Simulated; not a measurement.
# Charge state 0 of Na_Al in AlN (P6_3mc)

One charge state (0) of a substitutional impurity in AlN (P6_3mc), run in a cell of 72 host atoms with 1 Al taken out and 1 Na put in.

Calculated with an electronic-structure code; plane-wave PAW DFT, r2SCAN; relaxation and single points of a defect supercell.

## (1) The structure

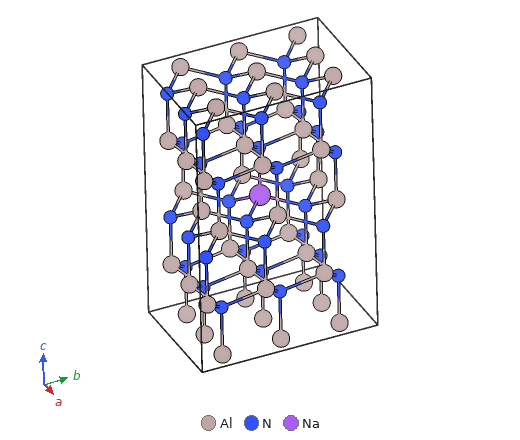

The starting structure, seen slightly off an axis (aluminium light grey, nitrogen blue, sodium purple). Some periodic images of atoms are drawn too.

The cell holds 72 atoms: 35 Al, 36 N and 1 Na. Cell: a = 9.320 Å, b = 9.320 Å, c = 9.956 Å, α = 90.0°, β = 90.0°, γ = 120.0°. It derives from AlN (space group P6_3mc). Nearest the centre at fractional (0.444, 0.556, 0.500): Na34 at 0.00 Å, N11 at 1.89 Å, N43 at 1.89 Å, N35 at 1.89 Å, N40 at 1.90 Å, Al9 at 3.07 Å, Al13 at 3.07 Å, Al41 at 3.07 Å.

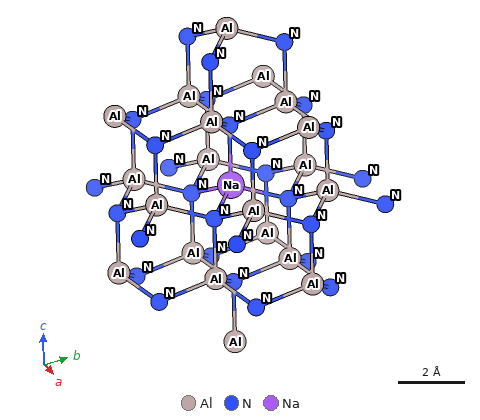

The atoms within 5 Å of the centre.

Structure file:

```xyz
72
Lattice="9.3196 0.0000 0.0000 -4.6598 8.0710 0.0000 0.0000 0.0000 9.9565" Properties=species:S:1:pos:R:3 pbc="T T T"
Al    1.5533    0.8968    2.4852
Al    0.0000    1.7936    4.9743
N     1.5533    0.8968    4.3848
N     0.0000    1.7936    1.8957
Al    1.5533    0.8968    7.4634
Al    0.0000    1.7936    9.9525
N     1.5533    0.8968    9.3631
N     0.0000    1.7936    6.8739
Al    0.0000    3.5871    2.4852
Al   -1.5533    4.4839    4.9743
N     0.0000    3.5871    4.3848
N    -1.5533    4.4839    1.8957
Al    0.0000    3.5871    7.4634
Al   -1.5533    4.4839    9.9525
N     0.0000    3.5871    9.3631
N    -1.5533    4.4839    6.8739
Al   -1.5533    6.2774    2.4852
Al   -3.1065    7.1742    4.9743
N    -1.5533    6.2774    4.3848
N    -3.1065    7.1742    1.8957
Al   -1.5533    6.2774    7.4634
Al   -3.1065    7.1742    9.9525
N    -1.5533    6.2774    9.3631
N    -3.1065    7.1742    6.8739
Al    4.6598    0.8968    2.4852
Al    3.1065    1.7936    4.9743
N     4.6598    0.8968    4.3848
N     3.1065    1.7936    1.8957
Al    4.6598    0.8968    7.4634
Al    3.1065    1.7936    9.9525
N     4.6598    0.8968    9.3631
N     3.1065    1.7936    6.8739
Al    3.1065    3.5871    2.4852
Na    1.5533    4.4839    4.9743
N     3.1065    3.5871    4.3848
N     1.5533    4.4839    1.8957
Al    3.1065    3.5871    7.4634
Al    1.5533    4.4839    9.9525
N     3.1065    3.5871    9.3631
N     1.5533    4.4839    6.8739
Al    1.5533    6.2774    2.4852
Al    0.0000    7.1742    4.9743
N     1.5533    6.2774    4.3848
N     0.0000    7.1742    1.8957
Al    1.5533    6.2774    7.4634
Al    0.0000    7.1742    9.9525
N     1.5533    6.2774    9.3631
N     0.0000    7.1742    6.8739
Al    7.7663    0.8968    2.4852
Al    6.2130    1.7936    4.9743
N     7.7663    0.8968    4.3848
N     6.2130    1.7936    1.8957
Al    7.7663    0.8968    7.4634
Al    6.2130    1.7936    9.9525
N     7.7663    0.8968    9.3631
N     6.2130    1.7936    6.8739
Al    6.2130    3.5871    2.4852
Al    4.6598    4.4839    4.9743
N     6.2130    3.5871    4.3848
N     4.6598    4.4839    1.8957
Al    6.2130    3.5871    7.4634
Al    4.6598    4.4839    9.9525
N     6.2130    3.5871    9.3631
N     4.6598    4.4839    6.8739
Al    4.6598    6.2774    2.4852
Al    3.1065    7.1742    4.9743
N     4.6598    6.2774    4.3848
N     3.1065    7.1742    1.8957
Al    4.6598    6.2774    7.4634
Al    3.1065    7.1742    9.9525
N     4.6598    6.2774    9.3631
N     3.1065    7.1742    6.8739
```

Screening for the image-charge correction: ε∞ = (4.49, 4.49, 4.72), ε0 = (8.15, 8.15, 9.65), computed on the host (DFPT, PBEsol, on the r2SCAN cell), and a cell off the functional's own equilibrium shifts the ionic part.

The cell's shortest repeat is 9.3 Å.

Spin is on, and the cell's moment is fixed at 2 μB.

## (2) Geometry, r2SCAN

Random displacements of about 0.05 Å break the site symmetry at the start, so that the relaxation can reach a distorted minimum if there is one. Forces are taken at one point at (¼, ¼, ¼). The moment is locked at 2 μB to get this spin state; other moments, where tried, are runs of their own.

q0_M2.relax/input.yaml

```yaml
crystal:
  lattice:
    - [9.31956554, 9.0e-08, 0.0]
    - [-4.65978284, 8.07098046, 0.0]
    - [0.0, 0.0, 9.95647772]
  atoms:
    - { symbol: Al, position: [0.22222222, 0.11111111, 0.24960167] }
    - { symbol: Al, position: [0.11111111, 0.22222222, 0.49960167] }
    - { symbol: "N", position: [0.22222222, 0.11111111, 0.44039833] }
    - { symbol: "N", position: [0.11111111, 0.22222222, 0.19039833] }
    - { symbol: Al, position: [0.22222222, 0.11111111, 0.74960167] }
    - { symbol: Al, position: [0.11111111, 0.22222222, 0.99960167] }
    - { symbol: "N", position: [0.22222222, 0.11111111, 0.94039833] }
    - { symbol: "N", position: [0.11111111, 0.22222222, 0.69039833] }
    - { symbol: Al, position: [0.22222222, 0.44444444, 0.24960167] }
    - { symbol: Al, position: [0.11111111, 0.55555556, 0.49960167] }
    - { symbol: "N", position: [0.22222222, 0.44444444, 0.44039833] }
    - { symbol: "N", position: [0.11111111, 0.55555556, 0.19039833] }
    - { symbol: Al, position: [0.22222222, 0.44444444, 0.74960167] }
    - { symbol: Al, position: [0.11111111, 0.55555556, 0.99960167] }
    - { symbol: "N", position: [0.22222222, 0.44444444, 0.94039833] }
    - { symbol: "N", position: [0.11111111, 0.55555556, 0.69039833] }
    - { symbol: Al, position: [0.22222222, 0.77777778, 0.24960167] }
    - { symbol: Al, position: [0.11111111, 0.88888889, 0.49960167] }
    - { symbol: "N", position: [0.22222222, 0.77777778, 0.44039833] }
    - { symbol: "N", position: [0.11111111, 0.88888889, 0.19039833] }
    - { symbol: Al, position: [0.22222222, 0.77777778, 0.74960167] }
    - { symbol: Al, position: [0.11111111, 0.88888889, 0.99960167] }
    - { symbol: "N", position: [0.22222222, 0.77777778, 0.94039833] }
    - { symbol: "N", position: [0.11111111, 0.88888889, 0.69039833] }
    - { symbol: Al, position: [0.55555556, 0.11111111, 0.24960167] }
    - { symbol: Al, position: [0.44444444, 0.22222222, 0.49960167] }
    - { symbol: "N", position: [0.55555556, 0.11111111, 0.44039833] }
    - { symbol: "N", position: [0.44444444, 0.22222222, 0.19039833] }
    - { symbol: Al, position: [0.55555556, 0.11111111, 0.74960167] }
    - { symbol: Al, position: [0.44444444, 0.22222222, 0.99960167] }
    - { symbol: "N", position: [0.55555556, 0.11111111, 0.94039833] }
    - { symbol: "N", position: [0.44444444, 0.22222222, 0.69039833] }
    - { symbol: Al, position: [0.55555556, 0.44444444, 0.24960167] }
    - { symbol: Na, position: [0.44444444, 0.55555556, 0.49960167] }
    - { symbol: "N", position: [0.55555556, 0.44444444, 0.44039833] }
    - { symbol: "N", position: [0.44444444, 0.55555556, 0.19039833] }
    - { symbol: Al, position: [0.55555556, 0.44444444, 0.74960167] }
    - { symbol: Al, position: [0.44444444, 0.55555556, 0.99960167] }
    - { symbol: "N", position: [0.55555556, 0.44444444, 0.94039833] }
    - { symbol: "N", position: [0.44444444, 0.55555556, 0.69039833] }
    - { symbol: Al, position: [0.55555556, 0.77777778, 0.24960167] }
    - { symbol: Al, position: [0.44444444, 0.88888889, 0.49960167] }
    - { symbol: "N", position: [0.55555556, 0.77777778, 0.44039833] }
    - { symbol: "N", position: [0.44444444, 0.88888889, 0.19039833] }
    - { symbol: Al, position: [0.55555556, 0.77777778, 0.74960167] }
    - { symbol: Al, position: [0.44444444, 0.88888889, 0.99960167] }
    - { symbol: "N", position: [0.55555556, 0.77777778, 0.94039833] }
    - { symbol: "N", position: [0.44444444, 0.88888889, 0.69039833] }
    - { symbol: Al, position: [0.88888889, 0.11111111, 0.24960167] }
    - { symbol: Al, position: [0.77777778, 0.22222222, 0.49960167] }
    - { symbol: "N", position: [0.88888889, 0.11111111, 0.44039833] }
    - { symbol: "N", position: [0.77777778, 0.22222222, 0.19039833] }
    - { symbol: Al, position: [0.88888889, 0.11111111, 0.74960167] }
    - { symbol: Al, position: [0.77777778, 0.22222222, 0.99960167] }
    - { symbol: "N", position: [0.88888889, 0.11111111, 0.94039833] }
    - { symbol: "N", position: [0.77777778, 0.22222222, 0.69039833] }
    - { symbol: Al, position: [0.88888889, 0.44444444, 0.24960167] }
    - { symbol: Al, position: [0.77777778, 0.55555556, 0.49960167] }
    - { symbol: "N", position: [0.88888889, 0.44444444, 0.44039833] }
    - { symbol: "N", position: [0.77777778, 0.55555556, 0.19039833] }
    - { symbol: Al, position: [0.88888889, 0.44444444, 0.74960167] }
    - { symbol: Al, position: [0.77777778, 0.55555556, 0.99960167] }
    - { symbol: "N", position: [0.88888889, 0.44444444, 0.94039833] }
    - { symbol: "N", position: [0.77777778, 0.55555556, 0.69039833] }
    - { symbol: Al, position: [0.88888889, 0.77777778, 0.24960167] }
    - { symbol: Al, position: [0.77777778, 0.88888889, 0.49960167] }
    - { symbol: "N", position: [0.88888889, 0.77777778, 0.44039833] }
    - { symbol: "N", position: [0.77777778, 0.88888889, 0.19039833] }
    - { symbol: Al, position: [0.88888889, 0.77777778, 0.74960167] }
    - { symbol: Al, position: [0.77777778, 0.88888889, 0.99960167] }
    - { symbol: "N", position: [0.88888889, 0.77777778, 0.94039833] }
    - { symbol: "N", position: [0.77777778, 0.88888889, 0.69039833] }
  host:
    repeats: [3, 3, 2]
    atoms:
      - { symbol: Al, position: [0.66666667, 0.33333333, 0.49920333] }
      - { symbol: Al, position: [0.33333333, 0.66666667, 0.99920333] }
      - { symbol: "N", position: [0.66666667, 0.33333333, 0.88079667] }
      - { symbol: "N", position: [0.33333333, 0.66666667, 0.38079667] }
basis:
  ecutwfc: 500
  xc_grid: 2
hamiltonian:
  xc: r2scan
  pseudopotentials: { kind: paw, paw: { folder: soft_1 } }
kpoints:
  mp_grid: { grid: [1, 1, 1], shift: [0.25, 0.25, 0.25] }
magnetization:
  spin_polarized: true
  initial_magnetization: 2
  spin_locking: { lock_magnetization: hard }
scf:
  occupations: { method: fixed }
  max_iter: 60
output:
  forces: true
  charged_corrections:
    epsilon: [4.49, 4.49, 4.72]
    static_epsilon: [8.15, 8.15, 9.65]
    defect_position: [0.444444, 0.555556, 0.499602]
relax:
  f_tol: 0.02
  max_steps: 80
  random_displacement: { amplitude: 0.05, seed: 2941 }
checkpoint:
  write: "../q0_M2.relax.run"
  compress: false
  write_wavefunctions: true
  write_every: 100000
```

Command:

```
dft run input.yaml --threads 4 --pin off --max-ram 15073MiB --backend cpu --events-out ev --progress --plain --runs-dir out
```

Numbers of over 12 decimals in the logs are rounded to 6 here.

The log of the run:

```text
[... repeated set-up lines and file paths are left out, and long positions are rounded to six places ...]
Warning: This run holds its total moment fixed (magnetization.spin_locking.lock_magnetization: hard) and mixes its density by anderson or broyden (scf.mixing.algorithm, typed or taken by auto). [...]
Engine: dft, aarch64-unknown-linux-gnu
Pseudopotentials: kind: paw
Pseudopotential: Al, paw, valence charge 3, recommended cutoff 500 eV (meta_gga), soft_1/Al.paw
Pseudopotential: N, paw, valence charge 5, recommended cutoff 500 eV (meta_gga), soft_1/N.paw
Pseudopotential: Na, paw, valence charge 9, recommended cutoff 500 eV (meta_gga), soft_1/Na.paw
Functional definition: r2SCAN
  parameter k0 = 0.174
  parameter k1 = 0.065
  parameter a1 = 4.9479
  exchange = r2scan_x(k0 = k0, k1 = k1, a1 = a1)
  correlation = r2scan_c
Crystal: 72 atoms, lattice volume = 748.907 Å³
Basis set: ecut = 500 eV, 18913 PW (Γ), exchange–correlation on 144×144×150 points (8 copies of the dense FFT grid, shifted against one another)
Bands: 220, of which v1, the nominal top of the filled ones, is band 147 counted from 1 (146 counted from 0)
Symmetry: 1 space group operations
k-points: 1
Non-local potential: Al, projectors of the file, l = 0: 2, l = 1: 2, l = 2: 1
Non-local potential: N, projectors of the file, l = 0: 2, l = 1: 2, l = 2: 1
Non-local potential: Na, projectors of the file, l = 0: 3, l = 1: 2, l = 2: 1
PAW form: soft (Blöchl's): semilocal exchange-correlation on the pseudo side does not see the compensation charge
PAW frozen core: Al, regenerated for the run's functional (the file was generated under x = pbe(κ = 0.804, μ = 0.219515), c = pbe(β = 0.066725))
PAW frozen core: N, regenerated for the run's functional (the file was generated under x = pbe(κ = 0.804, μ = 0.219515), c = pbe(β = 0.066725))
PAW frozen core: Na, regenerated for the run's functional (the file was generated under x = pbe(κ = 0.804, μ = 0.219515), c = pbe(β = 0.066725))
PAW one-centre angular grid: Al, 302 points (default); XC on 160 Gauss nodes
PAW one-centre angular grid: N, 302 points (default); XC on 160 Gauss nodes
PAW one-centre angular grid: Na, 302 points (default); XC on 317 of its mesh's 2451 points in the sphere
Initial density: superposition of atomic densities (chi_scale 0.1, normalization cell, long waves kept (reshape's long-wave potential 0.22 eV rms))
Starting moments: Σ|m| = 2 μB on 72 of 72 sites
Initial wavefunctions: pseudopotential atomic-orbital guess
Functional: x = r2scan, c = r2scan; τ floored in thin density (d = 2e-4 eV/Å³)
SCF iter   1: F=—  HF=-34400.136767 eV  |F-HF|=—  |Δ(HF+E_count)|=         —  Δρ=6.83e-2 (↑6.83e-2 ↓6.65e-2)  dr2=1.80e2  dr2_τ=4.76e0  dr2_m=1.62e-1  M=2.000 μB ∫|m|=2.003 μB  β_m=1.20  ethr=3.10e-3  ⟨swp⟩=5.0  Hψ=1378  notcnv=0  defer=134
preconditioner: auto → Resta (q_TF=auto, 2.335 Å⁻¹)  ε∞=3.3  [insulator: Δε(μ)=0.060 eV  Ē_g=15.082 eV  n_scr=156 (ndim 8)  ℏωp=22.9 eV  f_vac=0.000  ε∞_Penn≈3.3]
spin=Collinear: Resta preconditioning applied to the charge; magnetization (m = ρ↑ − ρ↓) channel mixes plain (no charge-response kernel on spin).
SCF iter   2: F=—  HF=-34365.847525 eV  |F-HF|=—  |Δ(HF+E_count)|=    3.43e1  Δρ=3.86e-2 (↑3.52e-2 ↓3.86e-2)  dr2=4.64e1  dr2_τ=5.08e-1  dr2_m=6.98e-1  M=2.000 μB ∫|m|=2.424 μB  β_m=1.20  ethr=3.10e-3  ⟨swp⟩=3.0  Hψ=767  notcnv=0  defer=140  κ⁻¹=1.0e0(r=1)
SCF iter   3: F=—  HF=-34361.280437 eV  |F-HF|=—  |Δ(HF+E_count)|=    4.57e0  Δρ=2.00e-2 (↑2.00e-2 ↓1.92e-2)  dr2=8.94e0  dr2_τ=1.15e-1  dr2_m=1.29e-1  M=2.000 μB ∫|m|=2.422 μB  β_m=1.20  ethr=3.10e-3  ⟨swp⟩=2.5  Hψ=681  notcnv=0  defer=138  κ⁻¹=1.4e-1(r=2)
[...]
relax step   6: F+E_penalty+E_count = -34367.12716097 eV  Δ(F+E_penalty+E_count) = -9.040e-3 eV  max|allowed force component| = 4.833e-2 eV/Å  Δτ_max = 0.0142 Å  (15 SCF iters, accepted)
relax step   7: F+E_penalty+E_count = -34367.12844981 eV  Δ(F+E_penalty+E_count) = -1.289e-3 eV  max|allowed force component| = 1.195e-2 eV/Å  Δτ_max = 0.0082 Å  (14 SCF iters, accepted)
NSCF: frozen V_eff on 1 k-points
[...]
SCF 8 converged in 2 iterations: F = -34367.128450 eV  dr2 = 2.63e-9
NSCF: frozen V_eff on 1 k-points
[...]
SCF converged after 2 iterations
Stability not checked: this state was not tested for a lower state beside it, because the mixer in use, unlike msr1, does not test its closes by its own steps (another_mixer; see scf.mixing.algorithm and scf.lower_state_search)
Magnetization: 2.0000 μB (148.0000 up, 146.0000 down)
Absolute magnetization: 2.2891 μB (∫|ρ↑−ρ↓|, with the PAW one-centre terms)
Spin contamination: 0.0152 ħ² per cell (⟨S²⟩ above its minimum at these occupations)
Per-site moments (μB) at R_I (Å): [(1.8232098566229188e-5, 0.775007), (-0.000614772, 0.753848), (0.00540406, 0.775494), [... 69 left out ...]
Free energy (F): -34367.128450 eV
Harris-Foulkes:  -34367.128450 eV  (|F-HF|=1.67e-10)
Internal energy: -34367.128450 eV  (E = F + TS)
E sigma→0 (E₀):  -34367.128450 eV
Fermi energy:    7.228898 (↑ 6.735819, ↓ 7.228898) eV
--- Per-component energies (eV) ---
  E_band       = 210.594092
  E_kinetic    = 5773.301711
  E_local      = -9054.070904  (includes V_loc(G=0)·N_el)
  E_nonlocal   = 1847.204065
  E_hartree    = 3337.656934
  E_xc         = -3466.750566
  E_vxc        = -4264.921699  (∫ρ·V_xc dr)
  E_paw        = -21603.696246  (= ΣΔE_a)
  E_vpaw       = -995.804903  (= ΣTr[D̂ρ^β])
  E_aug_tail   = 0.000269  (compensation charges beyond the density's cutoff)
  E_vtau       = 229.571720  (kinetic-family band-sum trace: ∫τ·v_τ [+ j·A + Jᵃ·Aᵃ] dr)
  E_ewald      = -11197.579328
  E_core_change = -3.194384  (= ΣΔE_core)
  E_smearing   = -0.000000  (= −TS)
  E_closure    = 0.000000  (closes the sum)
  Σ components = -34367.128450   (vs F -34367.128450, Δ=0.00e0)
--- Forces (eV/Å), atoms counted from 1 ---
  atom   1  Al     0.00123558    -0.00040869    -0.00145256
  atom   2  Al     0.00043317     0.00118675     0.00093570
  [... 6 atoms left out ...]
  atom   9  Al    -0.00777327    -0.00473038     0.00320775
  [... 1 atom left out ...]
  atom  11  N      0.00001265    -0.00462459     0.00043414
  [... 1 atom left out ...]
  atom  13  Al     0.00676329     0.00283855    -0.00079986
  [... 20 atoms left out ...]
  atom  34  Na    -0.00602010     0.00168539    -0.00175038
  atom  35  N      0.00078631    -0.00487180     0.00280940
  [... 1 atom left out ...]
  atom  37  Al    -0.00187069     0.00378936    -0.00468138
  [... 2 atoms left out ...]
  atom  40  N     -0.00180238    -0.00238601    -0.00152183
  atom  41  Al    -0.00039014     0.01188147     0.00508846
  [... 1 atom left out ...]
  atom  43  N      0.00038325    -0.00361526     0.00006710
  [... 1 atom left out ...]
  atom  45  Al     0.00397230    -0.00823687    -0.00076674
  [... 27 atoms left out ...]
  max |Σ_I F_I| component: 8.87e-3 eV/Å
--- Band table (eV) ---
  k-point 0 ↑: bands = ["-44.4469", "-14.9845", "-14.9549", "-14.9458", [... 212 left out ...] "17.9044", "17.9529", "18.0472", "18.2452"]
  k-point 0 ↓: bands = ["-44.4154", "-14.9282", "-14.9134", "-14.9061", [... 212 left out ...] "17.9561", "17.9989", "18.0840", "18.2786"]
--- Relaxed structure (7 steps of the walk, 6 accepted, 0 SCFs on fresh bases) ---
  F+E_penalty+E_count = -34367.12844981 eV   max|allowed force component| = 1.195e-2 eV/Å
  atoms:
    - { symbol: Al, position: [0.222077, 0.111217, 0.248625] }
    - { symbol: Al, position: [0.108205, 0.219561, 0.500210] }
    [... 6 atoms left out ...]
    - { symbol: Al, position: [0.218411, 0.442390, 0.246622] }
    [... 1 atom left out ...]
    - { symbol: N, position: [0.189184, 0.427882, 0.431637] }
    [... 1 atom left out ...]
    - { symbol: Al, position: [0.219240, 0.443283, 0.751766] }
    [... 20 atoms left out ...]
    - { symbol: Na, position: [0.445422, 0.554746, 0.493170] }
    - { symbol: N, position: [0.573495, 0.426715, 0.430120] }
    [... 1 atom left out ...]
    - { symbol: Al, position: [0.556714, 0.443373, 0.752547] }
    [... 2 atoms left out ...]
    - { symbol: N, position: [0.444487, 0.555867, 0.715161] }
    - { symbol: Al, position: [0.557573, 0.781494, 0.246427] }
    [... 1 atom left out ...]
    - { symbol: N, position: [0.572376, 0.811111, 0.431697] }
    [... 1 atom left out ...]
    - { symbol: Al, position: [0.556891, 0.780952, 0.751864] }
    [... 27 atoms left out ...]
```

The job ended after 5.2 min (4 threads of Arm Neoverse V1, shared host; peak memory 2.7 GiB).

The steps of the relaxation:

```tsv
step	energy less that of the first step (eV)	largest force component (eV/Å)
1	0.0000	5.3863
2	-3.0830	2.9628
3	-4.4968	0.6165
4	-4.5731	0.1576
5	-4.5693	0.2156
6	-4.5821	0.0483
7	-4.5834	0.0120
```

Relaxation step 5 was tried and not accepted.

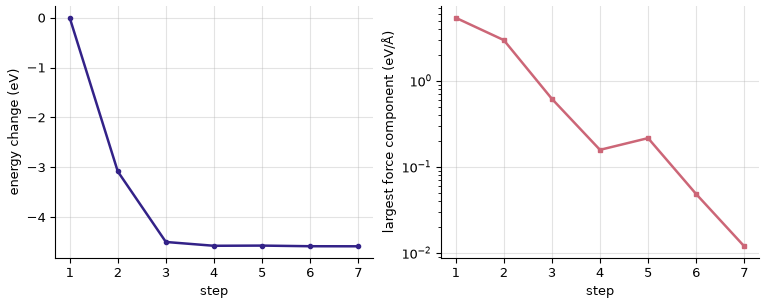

Energy and largest force along the relaxation.

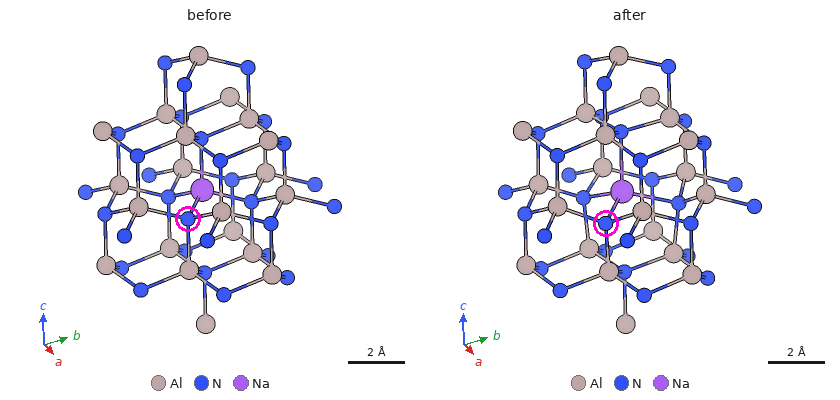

Before and after: the atoms that start within 5 Å of the centre. N35, which moves most, is ringed if it is among them.

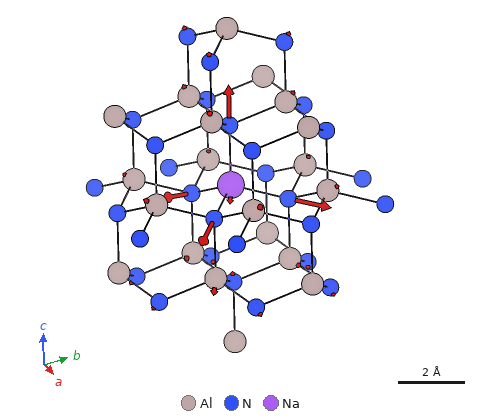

Displacements in the relaxation from the typed sites near the centre, exaggerated, the mean shift taken out; the longest in the cell stands for 0.30 Å.

The atoms that moved most (Å, from the sites as typed, ahead of the random displacement, the mean shift of all atoms taken out):

```tsv
atom	dx	dy	dz	length
N35	0.250	-0.144	-0.097	0.305
N43	0.002	0.268	-0.081	0.280
N11	-0.230	-0.135	-0.082	0.279
N40	0.000	0.002	0.252	0.252
Al33	0.027	-0.016	-0.056	0.064
Na34	0.014	-0.007	-0.058	0.060
Al58	0.036	0.019	0.021	0.046
Al26	0.002	-0.041	0.021	0.046
```

The largest force component ends at 0.0120 eV/Å, within the tolerance of 0.02 eV/Å. The energy fell by 4.58 eV, counted from the randomly displaced start.

Neighbours of Na34 at the end:

```tsv
atom	distance (Å)
N11	2.157
N43	2.158
N35	2.160
N40	2.210
N36	2.989
Al9	3.063
Al41	3.063
Al33	3.075
Al58	3.130
Al26	3.131
Al2	3.134
```

(Part 1 of 2 ends here.)

[Logs are printed without paths, hosts, clocks, repeated set-up lines and the standing remarks that a program may print on its own settings, such as how far it seeks lower states.]

[Hosts, paths, dates, database ids (printed as entryN), source tags and the programs' standing remarks are cut or masked in the printed files.]

[A defect's name tells the site on which it was built; relaxed atoms can leave that site.]

[For some hosts the program warned that the k-mesh of the response run may be too coarse for force constants and the static dielectric constant; such warnings are not shown here.]
